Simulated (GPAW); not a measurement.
# Quasiparticle gap of SnS (puckered monolayer (GeS type)) in GPAW

How does a plane-wave GW calculation on SnS (puckered monolayer (GeS type)) run from the first input to the gap?

Method: LDA and many-body steps on it, plane waves, in GPAW 26.7.0.

**Experimental background.**

- Gap 1.95 eV: optical gap from PL emission peak; micro-photoluminescence, 543 nm excitation; 300 K; monolayer (liquid-exfoliated sheets drop-cast on SiO2) on SiO2 (“Liquid Phase Isolation of SnS Monolayers with Enhanced Optoelectronic Properties”, 2022, pmc:9951343).

This is a report of a sequence of runs, with most program output left out.

**1. The structure**

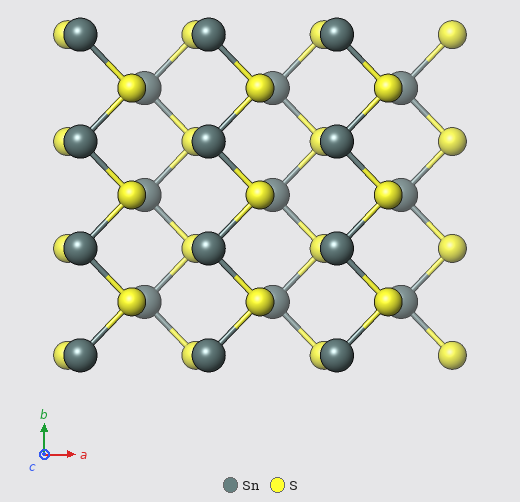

The cell as given, from above (tin teal, sulfur yellow). 3×3×1 cells are drawn. Some periodic images of atoms are drawn too.

The cell holds 4 atoms: 2 Sn and 2 S. Cell: a = 4.371 Å, b = 3.642 Å, c = 13.400 Å, α = 90.0°, β = 90.0°, γ = 90.0°. Vacuum lies along c.

The start is a generated structure, not a measured one.

**2. Relaxation**

This step: GPAW 26.7.0; DFT, LDA, plane waves, PAW.

A relaxation at this level of theory: leftover forces would pass straight into the levels.

Input file run.py:

```python
import json
import numpy as np
from gpaw.mpi import world
from ase import Atoms
from ase.constraints import FixSymmetry
from ase.filters import FrechetCellFilter
from ase.optimize import BFGS
from gpaw import GPAW, PW, FermiDirac

atoms = Atoms(['Sn', 'S', 'Sn', 'S'],
    cell=[[4.3709538600, 0.0000000000, 0.0000000000],
      [0.0000000000, 3.6424615500, 0.0000000000],
      [0.0000000000, 0.0000000000, 13.4000000000]],
    scaled_positions=[[0.1000000000, 0.0000000000, 0.5906084963],
      [0.5000000000, 0.5000000000, 0.5761111368],
      [0.6000000000, 0.5000000000, 0.4093915037],
      [0.0000000000, 0.0000000000, 0.4238888632]],
    pbc=(True, True, False))
atoms.set_constraint(FixSymmetry(atoms))
atoms.calc = GPAW(mode=PW(550),
    xc='LDA',
    kpts={'size': (6, 8, 1), 'gamma': True},
    occupations=FermiDirac(0.02),
    convergence={'density': 1e-5},
    txt='relax.txt')
steps = []
opt = BFGS(FrechetCellFilter(atoms, mask=[1, 1, 0, 0, 0, 1]), logfile='bfgs.log')
opt.attach(lambda: steps.append([atoms.get_potential_energy(), atoms.cell[:], atoms.positions.copy(), atoms.get_forces()]))
converged = opt.run(fmax=0.03, steps=50)
res = {'converged': bool(converged), 'steps': steps, 'cell': atoms.cell[:], 'frac': atoms.get_scaled_positions()}

if world.rank == 0:
    with open('result.json', 'w') as f:
        json.dump(res, f, default=lambda x: x.tolist())
```

On the command line:

```sh
$ mpirun -n 4 gpaw python run.py
```

The job ended after 5.5 min (4 MPI ranks of Arm Neoverse V1, shared host; peak memory 1.3 GiB; 22 min of CPU time).

Step by step:

| step | energy less that of the first step (eV) | largest force (eV/Å) |
| --- | --- | --- |
| 1 | 0.0000 | 3.3983 |
| 2 | -0.4733 | 2.0836 |
| 3 | -0.8371 | 0.6638 |
| 4 | -0.8909 | 0.1908 |
| 5 | -0.8984 | 0.0957 |
| 6 | -0.9015 | 0.1243 |
| 7 | -0.9097 | 0.1643 |
| 8 | -0.9217 | 0.1734 |
| 9 | -0.9356 | 0.1465 |
| 10 | -0.9441 | 0.0411 |
| 11 | -0.9478 | 0.1072 |
| 12 | -0.9511 | 0.1417 |
| 13 | -0.9569 | 0.1860 |
| 14 | -0.9625 | 0.1852 |
| 15 | -0.9660 | 0.1559 |
| 16 | -0.9680 | 0.1478 |
| 17 | -0.9705 | 0.1444 |
| 18 | -0.9741 | 0.1518 |
| 19 | -0.9791 | 0.1362 |
| 20 | -0.9827 | 0.0675 |
| 21 | -0.9832 | 0.0154 |

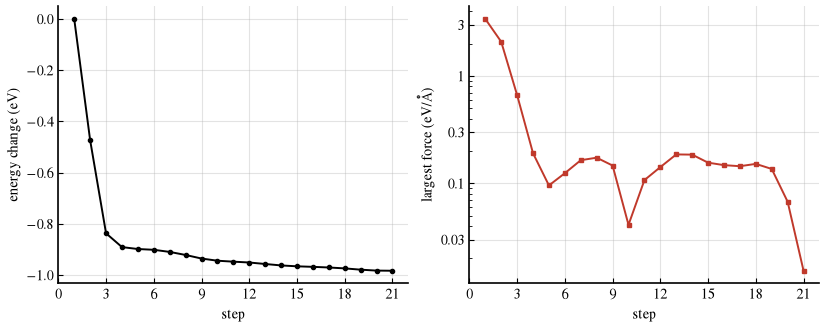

Energy and largest force along the relaxation.

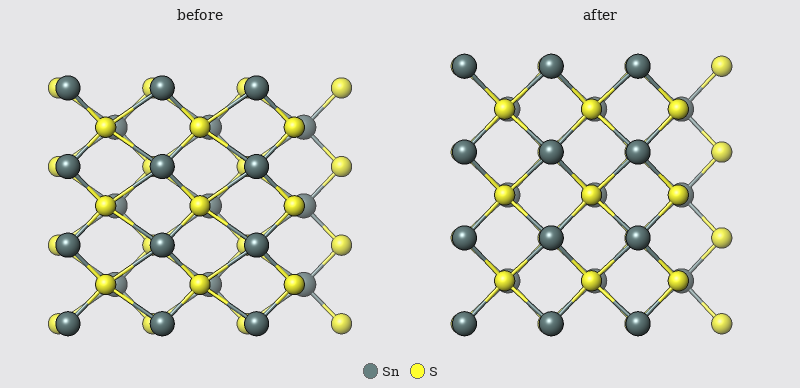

The structure before and after the relaxation, drawn at the same scale.

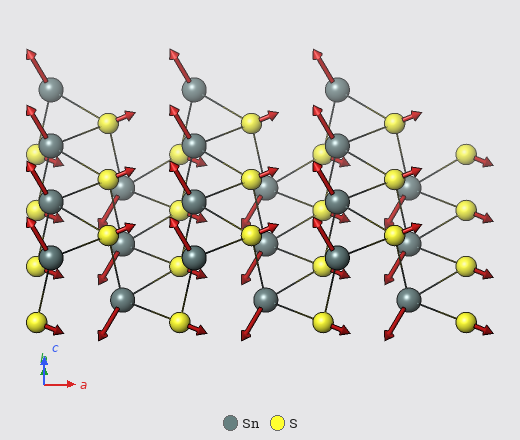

Displacements in the relaxation, exaggerated; the longest in the cell stands for 0.27 Å. 3×3×1 cells are drawn. Some periodic images of atoms are drawn too.

The atoms that moved most (Å):

| atom | dx | dy | dz | length |
| --- | --- | --- | --- | --- |
| Sn1 | -0.127 | 0.000 | 0.242 | 0.273 |
| Sn3 | -0.127 | 0.000 | -0.242 | 0.273 |
| S4 | 0.127 | 0.000 | -0.058 | 0.139 |
| S2 | 0.127 | 0.000 | 0.058 | 0.139 |

The relaxed structure:

```xyz
4
Lattice="4.0237 0.0000 0.0000 0.0000 3.9775 0.0000 0.0000 0.0000 13.4000" Properties=species:S:1:pos:R:3
Sn    0.2757    0.0000    8.1564
S     2.1384    1.9888    7.7783
Sn    2.2876    1.9888    5.2436
S     0.1266    0.0000    5.6217
```

**3. Ground state**

The ground-state density comes first.

Input file run.py:

```python
import json
import numpy as np
from gpaw.mpi import world
from ase import Atoms
from gpaw import GPAW, PW, FermiDirac

atoms = Atoms(['Sn', 'S', 'Sn', 'S'],
    cell=[[4.0237193225, 0.0000000000, 0.0000000000],
      [0.0000000000, 3.9775485263, 0.0000000000],
      [0.0000000000, 0.0000000000, 13.4000000000]],
    scaled_positions=[[0.0685198236, 0.0000000000, 0.6086853324],
      [0.5314552549, 0.5000000000, 0.5804678746],
      [0.5685198236, 0.5000000000, 0.3913146676],
      [0.0314552549, 0.0000000000, 0.4195321254]],
    pbc=(True, True, False))
calc = GPAW(mode=PW(450),
    xc='LDA',
    kpts={'size': (8, 8, 1), 'gamma': True},
    occupations=FermiDirac(0.001),
    nbands=-8,
    convergence={'density': 1e-6, 'bands': -3},
    maxiter=100,
    txt='gs.txt')
atoms.calc = calc
res = {'energy': atoms.get_potential_energy()}
kpts = calc.get_ibz_k_points()
res['kpts'] = kpts
res['eigenvalues'] = [calc.get_eigenvalues(kpt=k) for k in range(len(kpts))]
res['n_electrons'] = calc.get_number_of_electrons()
calc.write('gs.gpw')

if world.rank == 0:
    with open('result.json', 'w') as f:
        json.dump(res, f, default=lambda x: x.tolist())
```

On the command line:

```sh
$ mpirun -n 4 gpaw python run.py
```

Elapsed: 17 s, on 4 MPI ranks; peak memory 0.82 GiB; 68 s of CPU time.

This step gave:

```
total energy               : -20.10 eV
gap                        : 1.167 eV
k of the valence top       : 0.375, 0, 0
k of the conduction bottom : 0, 0, 0
least direct gap           : 1.228 eV
```

The gap is indirect, with the least direct gap 0.06 eV higher.

**4. Empty states on the mesh, 6×6×1 mesh, 358 bands**

The sums over transitions need many empty states on a uniform mesh; this step solves for them.

Input file run.py:

```python
import json
import numpy as np
from gpaw.mpi import world
from gpaw import GPAW

calc = GPAW('gs.gpw').fixed_density(kpts={'size': (6, 6, 1), 'gamma': True},
    parallel={'domain': 1, 'band': 1},
    txt='nscf.txt')
calc.diagonalize_full_hamiltonian(nbands=358)
calc.write('full.gpw', mode='all')
res = {}
kpts = calc.get_ibz_k_points()
res['kpts'] = kpts
res['eigenvalues'] = [calc.get_eigenvalues(kpt=k) for k in range(len(kpts))]
res['n_electrons'] = calc.get_number_of_electrons()

if world.rank == 0:
    with open('result.json', 'w') as f:
        json.dump(res, f, default=lambda x: x.tolist())
```

On the command line:

```sh
$ mpirun -n 4 gpaw python run.py
```

It took 6.8 min on 4 MPI ranks; peak memory 8 GiB.

Numbers from this step:

```
gap                                                           : 1.228 eV
k of the valence top                                          : 0, 0, 0
k of the conduction bottom                                    : 0, 0, 0
least direct gap                                              : 1.228 eV
k points computed                                             : 16
lowest point of the top converged band, above the valence top : 75.2807 eV
```

On this mesh the gap is 1.228 eV. The earlier step found 1.167 eV, so this mesh misses an edge.

**5. Screening and self-energy, 6×6×1 mesh, 161 bands, screening to 48 eV**

Now the one-shot GW correction: screening in the RPA, then the self-energy of the levels asked for.

This step: G0W0 on LDA, plane waves, PAW.

Input file run.py:

```python
import json
import numpy as np
from gpaw.mpi import world
from gpaw.response.g0w0 import G0W0

gw = G0W0('full.gpw',
    filename='gw',
    kpts=[0],
    bands=(18, 22),
    ecut=48,
    nbands=161,
    truncation='2D',
    integrate_gamma='sphere',
    q0_correction=True,
    frequencies={'type': 'nonlinear', 'domega0': 0.15, 'omega2': 15.0},
    eta=0.1,
    nblocksmax=True)
gw.calculate()
res = {mode: {k: v for k, v in r.items() if k != 'sigma_eskwn'}
       for mode, r in gw.all_results.items()}

if world.rank == 0:
    with open('result.json', 'w') as f:
        json.dump(res, f, default=lambda x: x.tolist())
```

On the command line:

```sh
$ mpirun -n 4 gpaw python run.py
```

Elapsed: 2.5 min, on 4 MPI ranks; peak memory 1.9 GiB; 10 min of CPU time.

Numbers from this step:

| Property | Result |
| --- | --- |
| G0W0 gap on the points computed | 2.039 eV |
| least direct G0W0 gap on the computed points | 2.039 eV |
| Z at the valence top | 0.7267 |
| Z at the conduction bottom | 0.7571 |
| starting gap on the mesh | 1.228 eV |
| k of the valence top | 0, 0, 0 |
| k of the conduction bottom | 0, 0, 0 |

The gap on the mesh goes from 1.23 eV to 2.04 eV, a correction of +0.81 eV. The start differs from the 1.17 eV found before because the two sample other k points.

Limits: finite bands, cutoff and mesh; no spin-orbit coupling. v1 is the top filled band, c1 the lowest empty one. Levels before and after the correction, in eV, zero at the valence-band top of each column:

|  | conduction bottom | valence top |
| --- | --- | --- |
| Kohn-Sham | 1.23 | 0.00 |
| G0W0 | 2.04 | 0.00 |

|  | level | energy (eV) |
| --- | --- | --- |
| Kohn-Sham | Γ v2 | -1.958 |
| Kohn-Sham | Γ v1 | 0.000 |
| Kohn-Sham | Γ c1 | 1.228 |
| Kohn-Sham | Γ c2 | 3.549 |
| G0W0 | Γ v2 | -2.026 |
| G0W0 | Γ v1 | 0.000 |
| G0W0 | Γ c1 | 2.039 |
| G0W0 | Γ c2 | 4.323 |

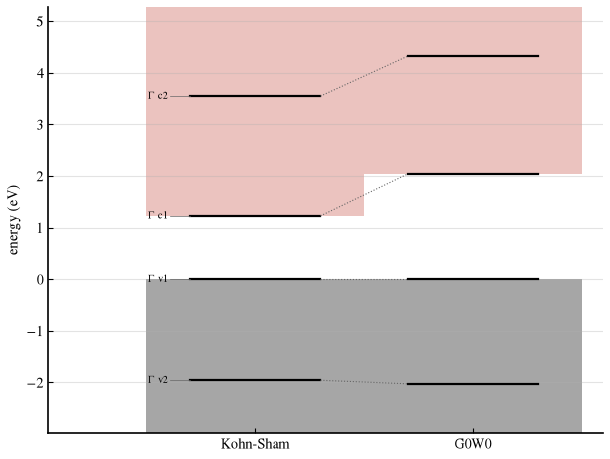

Levels before and after the correction. Shaded: valence and conduction bands.

**6. Where the time went**

Times are wall times on 4 MPI ranks of Arm Neoverse V1, shared host, good to a factor of about two.

| step | time | share | memory (GiB) |
| --- | --- | --- | --- |
| relaxation | 5.5 min | 37 % | 1.3 |
| ground state | 17 s | 2 % | 0.82 |
| empty states on the mesh | 6.8 min | 45 % | 8.0 |
| screening and self-energy | 2.5 min | 17 % | 1.9 |

**7. Outcome**

```json
{
 "LDA gap": "1.17 eV, indirect",
 "G0W0 gap on the mesh": "2.04 eV",
 "G0W0 gap over the zone (rigid shift)": "1.98 eV",
 "GW settings": "6×6×1 mesh, 161 bands, screening to 48 eV, full frequency, Hilbert transform",
 "known limits": "not at the basis limit; no spin-orbit coupling"
}
```

What this shows: G0W0 moves the gap on the mesh from 1.23 eV to 2.04 eV (+0.81 eV), with Z of 0.73 and 0.76 at the edges. The mesh misses the band edges by 0.06 eV in all; a rigid shift gives 1.98 eV for the zone. Only 1 of the mesh's irreducible points was corrected, so a valley elsewhere could overtake. Against experiment, by G0W0@LDA: the direct gap of 2.04 eV lies +0.09 eV from the measured 1.95 eV (exciton, 300 K, on SiO2, 2022). An exciton line or allowed optical edge lies below the quasiparticle gap by the binding energy; a forbidden edge can push the onset above it. The computed sheet is free-standing; a substrate or cover screens it further and lowers both gap and binding, while the exciton line moves little. The calculation has static nuclei and no excitons; a measured gap holds zero-point and thermal motion, which mostly lowers it. Bands and cutoff are finite, so the gap is not at the basis limit. The miss can reach some tenths of an eV and take either sign; the mesh is an error of its own. These stock PAW sets were not made for GW. In the G0W0 run levels were corrected at 1 k point alone, so a gap called «on the mesh» is the least over those, and an edge elsewhere would be missed. A denser mesh or path gives a starting gap of 1.17 eV: the GW mesh misses a band edge, so its gaps are not the fundamental one. The many-body steps are scalar-relativistic: spin-orbit coupling is not in them.

[Paths, hosts, dates, memory and timing lines, banners, echoed tables and standing remarks are left out of the program output.]

[Logs are printed without paths, hosts, clocks, repeated set-up lines and the standing remarks that a program may print on its own settings, such as how far it seeks lower states.]

[Runs of the session that timed out or met a known fault of the program may be left out.]

[Hosts, paths, dates, database ids (printed as entryN), source tags and the programs' standing remarks are cut or masked in the printed files.]
